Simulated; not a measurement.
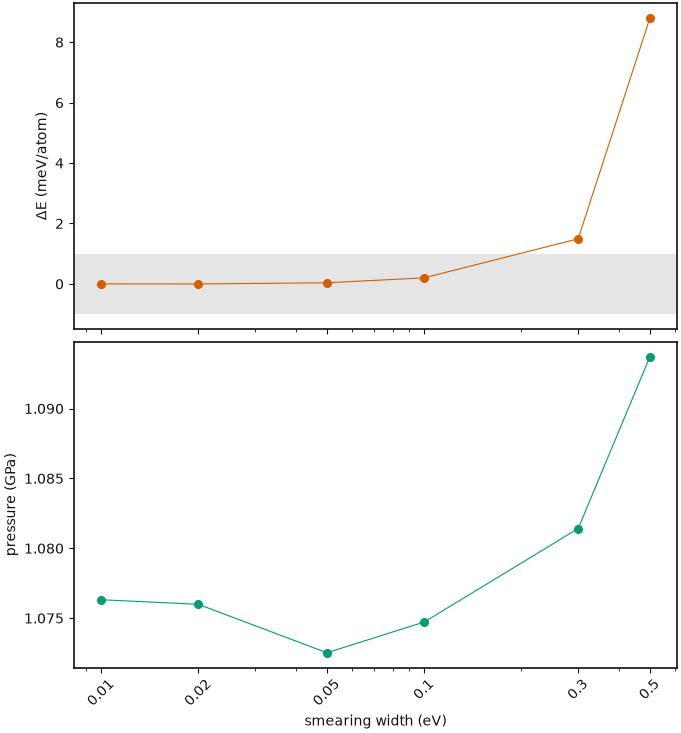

One cell, run at 6 values of the smearing width.
Ti2AlC (P6_3/mmc, 8 atoms in the cell); DFT PBE, scalar-relativistic, plane waves, PAW; cutoff 420 eV, 12×12×4 k-mesh, cold smearing.
ΔE is the free energy less its value at the smallest setting, 0.01 eV.
Dashed lines or grey bands mark the tolerance: 1 meV/atom.
The atoms sit off their equilibrium sites.

### From which setting is the free energy converged to 1 meV/atom?

The free energy is within 1 meV/atom of the smallest setting's value from 0.1 eV down. It is off by +8.8 meV/atom at 0.5 eV and +1.5 meV/atom at 0.3 eV.

### And the pressure, to 0.1 GPa?

The pressure is within 0.1 GPa of the smallest setting's value at every setting shown, 0.5 eV included. The largest deviation is 0.02 GPa.

Run times: 6 timed runs behind this (PBE single point; inputs of 8 atoms) needed 15 to 17 s of wall time each (median 17 s), on 2 threads of Intel Xeon at 2.5 GHz (Skylake/Cascade Lake). The hosts were shared, and the program was a development build.
